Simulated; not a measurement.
# CH5B (triplet): one geometry, many settings at distance B1–H4 along a hydrogen transfer = 1.110 Å

Aim: run CH5B (triplet) at one geometry under a spread of methods and options, and see what each costs and gives.

Program: an electronic-structure code, Gaussian basis. Level of theory: the settings change from run to run. These are calculated values, not measurements.

10 further runs of the same task are left out: 2 for a mislabelled method, 7 that didn't finish, 1 set aside as unsound or not needed.

## 1. The geometry

The geometry derives from fragments relaxed apart (PBE0/def2-TZVP) and kept rigid, so it is no stationary point. A hydrogen atom is moved between rigid fragments.

7 atoms, charge 0, spin multiplicity 3.

Atoms are counted from 1 here; the program's logs count them from 0.

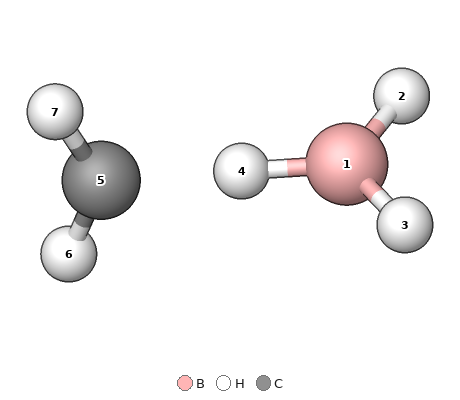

The structure; boron pink, hydrogen white, carbon grey; atoms are numbered from 1 in the order of the file.

Geometry (Å):

```
B    -1.3319    0.0000    0.0000
H    -1.9286    1.0336    0.0000
H    -1.9286   -1.0336    0.0000
H    -0.2219    0.0000    0.0000
C     1.2601    0.0000    0.0000
H     1.6746    0.0000    0.9962
H     1.6746    0.0000   -0.9962
```

## 2. HF/def2-mTZVP

The input, in.yaml:

```yaml
crystal:
  periodic: [false, false, false]
  atoms:
    - {symbol: B, position_ang: [-1.331889, 0.000000, 0.000000]}
    - {symbol: H, position_ang: [-1.928622, 1.033571, 0.000000]}
    - {symbol: H, position_ang: [-1.928622, -1.033571, 0.000000]}
    - {symbol: H, position_ang: [-0.221889, 0.000000, 0.000000]}
    - {symbol: C, position_ang: [1.260111, 0.000000, 0.000000]}
    - {symbol: H, position_ang: [1.674579, 0.000000, 0.996161]}
    - {symbol: H, position_ang: [1.674579, 0.000000, -0.996161]}
basis:
  gaussian: {orbitals: def2-mTZVP}
magnetization: {spin_polarized: true, initial_magnetization: 2}
hamiltonian: {xc: hf}
scf: {lower_state_search: off}
output: {forces: true, orbitals: {seedname: orbitals}}
```

Command:

```sh
$ dft run in.yaml --threads 1 --pin off --events-out ev --progress --plain --max-ram 2393MiB
```

Standard output:

```text
Functional definition: HF
  name "HF"
  cite "Fock, Z. Phys. 61, 126 (1930) doi:10.1007/BF01340294"
  parent pbe
  exchange = exact_x
  correlation = 0
these checks for a lower state are left out or cut short: stability, starts, cluster_reference, orbital_swaps, neighbouring_geometries, increment
531 factors; integrals over basis functions are off by at most 1.2e-3 eV
mean field evaluation 1: about -1774.4915 eV, gradient 1.4e1 eV
mean field evaluation 2: about -1774.4893 eV, gradient 1.4e1 eV
mean field evaluation 4: about -1776.2131 eV, gradient 2.1e0 eV
mean field evaluation 8: about -1776.2800 eV, gradient 1.2e-3 eV
mean field -1776.27995323 eV, -65.2770842755 hartree, gradient 2.2e-6 eV, S^2 2.023842; 0 other end points of the search recorded, 0 dependent functions left out
the calculation of the forces begins
reference -1776.27995323 eV, -65.2770842755 hartree; 9, 7 occupied and 44, 46 virtual orbitals, 531 factors
Total energy: -1776.27995323 eV, -65.2770842755 hartree
Atom 0 at    -1.331889     0.000000     0.000000 Å, force    -4.272984     0.000000     0.000000 eV/Å
Atom 1 at    -1.928622     1.033571     0.000000 Å, force     0.028975    -0.165428     0.000000 eV/Å
Atom 2 at    -1.928622    -1.033571     0.000000 Å, force     0.028975     0.165428    -0.000000 eV/Å
Atom 3 at    -0.221889     0.000000     0.000000 Å, force     1.166325     0.000000    -0.000000 eV/Å
Atom 4 at     1.260111     0.000000     0.000000 Å, force     2.316137    -0.000000     0.000000 eV/Å
Atom 5 at     1.674579     0.000000     0.996161 Å, force     0.366286     0.000000    -0.455222 eV/Å
Atom 6 at     1.674579     0.000000    -0.996161 Å, force     0.366286     0.000000     0.455222 eV/Å
Dipole moment:     0.064231     0.000000    -0.000000 e Å
Checks for a lower state left out: stability, starts, cluster_reference, orbital_swaps, neighbouring_geometries, increment
```

It took 0.39 s on 1 thread of Arm Neoverse V1, shared host.

From the report: ⟨S²⟩ of the determinant 2.024 (pure triplet: 2.00).

## 3. CCSD(T)/def2-mTZVP

Changes to in.yaml since step 2:

```diff
@@ -12,5 +12,4 @@
   gaussian: {orbitals: def2-mTZVP}
-magnetization: {spin_polarized: true, initial_magnetization: 2}
-hamiltonian: {xc: hf}
-scf: {lower_state_search: off}
-output: {forces: true, orbitals: {seedname: orbitals}}
+magnetization: {spin_polarized: false, initial_magnetization: 2}
+hamiltonian: {xc: {name: r2SCAN}}
+correlation: {method: ccsd_t, electrons: outside_noble_gas}
```

The command is unchanged.

Standard output, shortened:

```text
Functional definition: r2SCAN
  name "r2SCAN"
  cite "Furness, Kaplan, Ning, Perdew & Sun, J. Phys. Chem. Lett. 11, 8208 (2020) doi:10.1021/acs.jpclett.0c02405"
  cite "Furness, Kaplan, Ning, Perdew & Sun, J. Phys. Chem. Lett. 11, 9248 (2020) doi:10.1021/acs.jpclett.0c03077"
  parent r2scan
[...]
531 factors; integrals over basis functions are off by at most 1.2e-3 eV
[...]
mean field -1787.48946287 eV, -65.6890261566 hartree, gradient 4.1e-6 eV, S^2 2.000000; 5 other end points of the search recorded, 0 dependent functions left out
[...]
2 core orbitals not correlated: weight in the atoms' cores, before any rotation towards them, 1.000 or more for the frozen orbitals, at most 0.000 for the correlated occupied ones
reference -1775.78562128 eV, -65.2589179113 hartree; 7, 5 occupied and 44, 46 virtual orbitals, 531 factors
second order -5.05334602 eV of doubles, -0.29841922 eV of singles
cycle   1  -5.91482323 eV  change   -5.6e-1 eV  update   5.5e-2
[...]
cycle   9  -6.16590006 eV  change    2.2e-6 eV  update   1.4e-5
perturbative correction -0.13997334 eV, -0.0051439253 hartree
Total energy: -1782.09149468 eV, -65.4906544845 hartree
```

Run time: 9.5 s. Hardware: 1 thread of Arm Neoverse V1, shared host.

From the report: correlation -6.3059 eV; T1 0.019; largest double amplitude 0.04. The orbitals are Kohn-Sham ones, so correlation energy and T1 don't compare with those on Hartree-Fock orbitals.

## 4. CCSD(T) on ROHF/STO-3G

Changes to in.yaml since step 3:

```diff
@@ -11,5 +11,4 @@
 basis:
-  gaussian: {orbitals: def2-mTZVP}
+  gaussian: {orbitals: STO-3G}
 magnetization: {spin_polarized: false, initial_magnetization: 2}
-hamiltonian: {xc: {name: r2SCAN}}
-correlation: {method: ccsd_t, electrons: outside_noble_gas}
+correlation: {method: ccsd_t, electrons: all}
```

Same command.

Standard output, shortened:

```text
Functional definition: HF
  name "HF"
  cite "Fock, Z. Phys. 61, 126 (1930) doi:10.1007/BF01340294"
  parent pbe
[...]
194 factors; integrals over basis functions are off by at most 5.2e-5 eV
[...]
mean field -1753.77793349 eV, -64.4501503025 hartree, gradient 1.2e-6 eV, S^2 2.000000; 0 other end points of the search recorded, 0 dependent functions left out
[...]
reference -1753.77793349 eV, -64.4501503025 hartree; 9, 7 occupied and 6, 8 virtual orbitals, 194 factors
second order -1.73494218 eV of doubles, -0.09268025 eV of singles
cycle   1  -2.39345417 eV  change   -5.6e-1 eV  update   5.7e-2
[...]
cycle   9  -2.71915500 eV  change    8.5e-6 eV  update   5.2e-6
perturbative correction -0.01193191 eV, -0.0004384896 hartree
Total energy: -1756.50902040 eV, -64.5505158953 hartree
```

Run time: 0.33 s. Hardware: 1 thread of Arm Neoverse V1, shared host.

From the report: correlation -2.7311 eV; T1 0.016; largest double amplitude 0.06.

## 5. CCSD/6-31G

Changes to in.yaml since step 4:

```diff
@@ -11,4 +11,5 @@
 basis:
-  gaussian: {orbitals: STO-3G}
-magnetization: {spin_polarized: false, initial_magnetization: 2}
-correlation: {method: ccsd_t, electrons: all}
+  gaussian: {orbitals: 6-31G}
+magnetization: {spin_polarized: true, initial_magnetization: 2}
+hamiltonian: {xc: {name: PBE}}
+correlation: {method: ccsd, electrons: outside_noble_gas}
```

The command is unchanged.

Standard output, shortened:

```text
Functional definition: PBE
  name "PBE"
  cite "Perdew, Burke & Ernzerhof, Phys. Rev. Lett. 77, 3865 (1996) doi:10.1103/PhysRevLett.77.3865"
  parent pbe
[...]
413 factors; integrals over basis functions are off by at most 2.8e-4 eV
[...]
mean field -1784.83750670 eV, -65.5915685649 hartree, gradient 2.5e-6 eV, S^2 2.005555; 7 other end points of the search recorded, 0 dependent functions left out
2 core orbitals not correlated: weight in the atoms' cores, before any rotation towards them, 1.000 or more for the frozen orbitals, at most 0.000 for the correlated occupied ones
reference -1774.89020755 eV, -65.2260120635 hartree; 7, 5 occupied and 19, 21 virtual orbitals, 413 factors
second order -3.28019978 eV of doubles, -0.19255492 eV of singles
cycle   1  -4.02102919 eV  change   -5.5e-1 eV  update   5.1e-2
[...]
cycle   9  -4.25991915 eV  change    1.4e-6 eV  update   1.2e-5
Total energy: -1779.15012670 eV, -65.3825612050 hartree
```

It took 2.9 s on 1 thread of Arm Neoverse V1, shared host.

From the report: ⟨S²⟩ of the determinant 2.006 (pure triplet: 2.00); correlation -4.2599 eV; T1 0.018; largest double amplitude 0.04. The orbitals are Kohn-Sham ones, so correlation energy and T1 don't compare with those on Hartree-Fock orbitals.

## 6. MRCISD+Q(8,6)/STO-3G

Changes to in.yaml since step 5:

```diff
@@ -11,5 +11,5 @@
 basis:
-  gaussian: {orbitals: 6-31G}
-magnetization: {spin_polarized: true, initial_magnetization: 2}
-hamiltonian: {xc: {name: PBE}}
-correlation: {method: ccsd, electrons: outside_noble_gas}
+  gaussian: {orbitals: STO-3G, fitting: {mean_field: def2-universal-jkfit}}
+magnetization: {spin_polarized: false, initial_magnetization: 2}
+correlation: {method: fic_mrcisd_q, electrons: valence, active_space: {window: {electrons: 8, orbitals: 6}, states: [{multiplicity: 3, weights: [1, 1, 1, 1]}]}}
+scf: {lower_state_search: full}
```

The command is unchanged.

Standard output:

```text
Functional definition: HF
  name "HF"
  cite "Fock, Z. Phys. 61, 126 (1930) doi:10.1007/BF01340294"
  parent pbe
  exchange = exact_x
  correlation = 0
240 factors; integrals over basis functions are off by at most 3.8e-3 eV
mean field evaluation 1: about -1752.3186 eV, gradient 1.3e1 eV
mean field evaluation 2: about -1753.6536 eV, gradient 4.2e0 eV
mean field evaluation 4: about -1753.7847 eV, gradient 1.4e-1 eV
mean field evaluation 8: about -1632.2671 eV, gradient 5.1e1 eV
mean field evaluation 16: about -1646.2679 eV, gradient 5.7e1 eV
mean field evaluation 32: about -1751.3976 eV, gradient 1.9e1 eV
mean field evaluation 64: about -1648.3902 eV, gradient 8.4e1 eV
mean field -1753.78487163 eV, -64.4504052743 hartree, gradient 9.8e-7 eV, S^2 2.000000; 6 other end points of the search recorded, 0 dependent functions left out
reference -1753.78487163 eV, -64.4504052743 hartree; 9, 7 occupied and 6, 8 virtual orbitals, 240 factors
state -1753.65142102 eV, -64.4455010549 hartree
state -1750.69776999 eV, -64.3369563814 hartree
state -1747.44029066 eV, -64.2172462242 hartree
state -1746.41715268 eV, -64.1796465970 hartree
contracted CI cycle   1: correlation 0.00000000 eV, 0.0000000000 hartree, residual 1.12e1 eV
contracted CI cycle   2: correlation -2.58775631 eV, -0.0950982905 hartree, residual 2.10e0 eV
contracted CI cycle   3: correlation -2.68269404 eV, -0.0985871875 hartree, residual 3.84e-1 eV
contracted CI cycle   4: correlation -2.68598047 eV, -0.0987079618 hartree, residual 9.08e-2 eV
contracted CI cycle   5: correlation -2.68616095 eV, -0.0987145942 hartree, residual 2.49e-2 eV
contracted CI cycle   6: correlation -2.68617261 eV, -0.0987150228 hartree, residual 6.89e-3 eV
contracted CI cycle   7: correlation -2.68617352 eV, -0.0987150563 hartree, residual 1.72e-3 eV
state -1753.65142102 eV, -64.4455010549 hartree; corrected -1756.50730678 eV, -64.5504529208 hartree
contracted CI cycle   1: correlation 0.00000000 eV, 0.0000000000 hartree, residual 1.10e1 eV
contracted CI cycle   2: correlation -2.52708177 eV, -0.0928685420 hartree, residual 2.28e0 eV
contracted CI cycle   3: correlation -2.63936616 eV, -0.0969949174 hartree, residual 4.91e-1 eV
contracted CI cycle   4: correlation -2.64415583 eV, -0.0971709344 hartree, residual 1.15e-1 eV
contracted CI cycle   5: correlation -2.64440915 eV, -0.0971802438 hartree, residual 2.65e-2 eV
contracted CI cycle   6: correlation -2.64442306 eV, -0.0971807549 hartree, residual 6.14e-3 eV
contracted CI cycle   7: correlation -2.64442382 eV, -0.0971807828 hartree, residual 1.90e-3 eV
contracted CI cycle   8: correlation -2.64442389 eV, -0.0971807854 hartree, residual 5.51e-4 eV
state -1750.69776999 eV, -64.3369563814 hartree; corrected -1753.51536417 eV, -64.4405010580 hartree
contracted CI cycle   1: correlation 0.00000000 eV, 0.0000000000 hartree, residual 1.10e1 eV
contracted CI cycle   2: correlation -2.40450341 eV, -0.0883638705 hartree, residual 2.26e0 eV
contracted CI cycle   3: correlation -2.51742992 eV, -0.0925138434 hartree, residual 4.44e-1 eV
contracted CI cycle   4: correlation -2.52135310 eV, -0.0926580173 hartree, residual 1.09e-1 eV
contracted CI cycle   5: correlation -2.52159684 eV, -0.0926669747 hartree, residual 3.08e-2 eV
contracted CI cycle   6: correlation -2.52161557 eV, -0.0926676631 hartree, residual 9.06e-3 eV
contracted CI cycle   7: correlation -2.52161733 eV, -0.0926677277 hartree, residual 3.25e-3 eV
contracted CI cycle   8: correlation -2.52161758 eV, -0.0926677367 hartree, residual 1.18e-3 eV
state -1747.44029066 eV, -64.2172462242 hartree; corrected -1750.10817217 eV, -64.3152890612 hartree
contracted CI cycle   1: correlation 0.00000000 eV, 0.0000000000 hartree, residual 1.08e1 eV
contracted CI cycle   2: correlation -2.64220177 eV, -0.0970991243 hartree, residual 1.94e0 eV
contracted CI cycle   3: correlation -2.72685145 eV, -0.1002099424 hartree, residual 3.59e-1 eV
contracted CI cycle   4: correlation -2.72974282 eV, -0.1003161985 hartree, residual 1.02e-1 eV
contracted CI cycle   5: correlation -2.72997026 eV, -0.1003245567 hartree, residual 2.72e-2 eV
contracted CI cycle   6: correlation -2.72998683 eV, -0.1003251655 hartree, residual 6.41e-3 eV
contracted CI cycle   7: correlation -2.72998783 eV, -0.1003252024 hartree, residual 1.70e-3 eV
state -1746.41715268 eV, -64.1796465970 hartree; corrected -1749.35164258 eV, -64.2874871116 hartree
Total energy: -1752.37062142 eV, -64.3984325379 hartree
```

Run time: 1.6 s. Hardware: 1 thread of Arm Neoverse V1, shared host.

From the report: 60 determinants; active occupations (of the averaged states) 2.00, 1.90, 1.75, 0.84, 0.76, 0.75.

[end of part 1 of 2]
